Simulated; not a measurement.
# Phonons of Sr

Sr, cubic, space group Im3̄m (No. 229), with a = 4.678 Å. The phonons were computed with PBEsol from force constants that density-functional perturbation theory gave on 4 × 4 × 4 wavevectors (a plane-wave cutoff of 420 eV and 12 × 12 × 12 k-points), at the computed lattice constants.

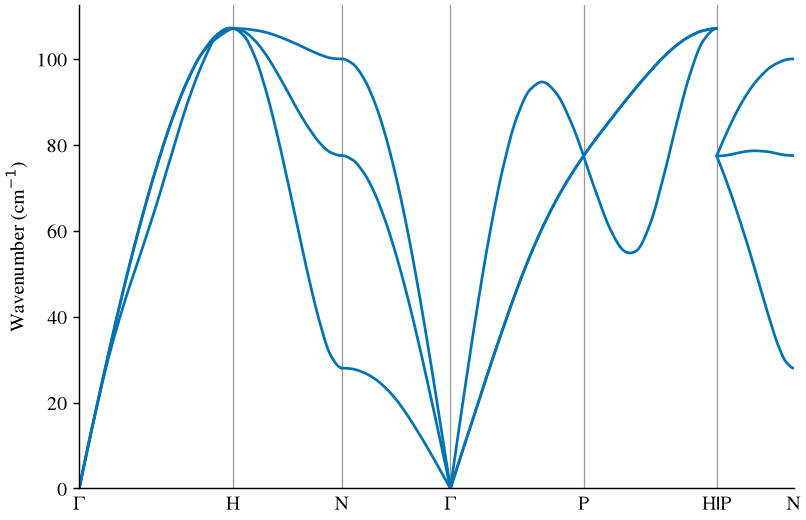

One atom in the primitive cell leaves just the three acoustic branches. Next to Γ, towards H, the slopes of the three acoustic branches are 2.4, 2.4 and 2.4 km/s; these are the speeds of sound in that direction. The zero-point energy comes to 13.2 meV per atom.

| point | frequencies (cm⁻¹) |
| --- | --- |
| Γ | 0.0 (3×) |
| H | 107 (3×) |
| N | 28.0, 77.5, 100 |
| P | 77.4 (3×) |

This is not the usual form of Sr, which has the space group Fm3̄m.

The run (DFPT phonons and electron-phonon coupling, PBEsol, Sr, 1 atom, k-mesh 12×12×12, cutoff 420 eV, q-mesh 4×4×4, dense mesh 16×16×16) took 4.3 min on 4 threads of Arm Neoverse V1, shared host.
